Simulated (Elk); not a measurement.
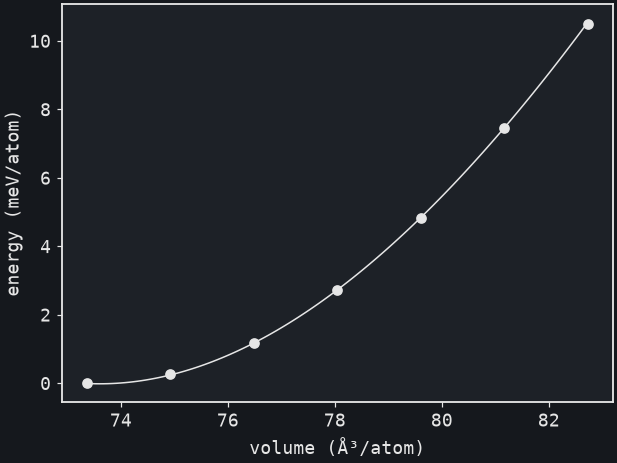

Figure. Energy against volume for K, space group Fm-3m (No. 225).

A third-order Birch–Murnaghan fit gives V0 = 73.61 Å³/atom, B0 = 3.6 GPa and B′ = 3.7. The energy rises from 0.01 meV/atom at volume 73.36 Å³/atom to 10.50 meV/atom at 82.73 Å³/atom.

Computed with Elk 11.2.3 (patched build): all-electron LAPW DFT, no spin polarisation; energies at scaled volumes of the given cell, shape and fractions fixed, counted from the fit's minimum, third-order Birch-Murnaghan fit. Level: PBE.

k mesh 7×7×7; occupations Fermi–Dirac; smearing width 0.05 eV; potentials APW+lo converged; program settings rgkmax 10.

Starting cell:
```
CELL_PARAMETERS angstrom
0.00000 3.39187 3.39187
3.39187 0.00000 3.39187
3.39187 3.39187 0.00000
ATOMIC_POSITIONS crystal
K 0.00000 0.00000 0.00000
```

Keep in mind: the fit and the printed pressures don't fully agree, or the minimum lies near the end of the range.

Input of the run:
```
tasks
  0
  33
  43
  53

xctype
  20

rgkmax
  10.0

gmaxvr
  20.0

lmaxapw
  10

lmaxo
  8

nrmtscf
  1.5

nxlo
  2

lorbcnd
  .true.

nempty
  8

epspot
  1e-06

epsengy
  1e-05

maxscl
  120

stype
  3

swidth
  0.001837466

tforce
  .true.

plot3d
  0 0 0
  1 0 0
  0 1 0
  0 0 1
  24 24 24

tshift
  .false.

sppath
  './'

avec
  0.00000000000 6.40971067558 6.40971067558
  6.40971067558 0.00000000000 6.40971067558
  6.40971067558 6.40971067558 0.00000000000

atoms
  1
  'K.in'
  1
  0.0000000000 0.0000000000 0.0000000000   0.000 0.000 0.000

ngridk
  7 7 7
```

Run as:
```bash
OMP_NUM_THREADS=4 elk
```

The PBE single point behind this took 4 min of wall time on 4 threads of Arm Neoverse N1. The host was shared with other jobs.
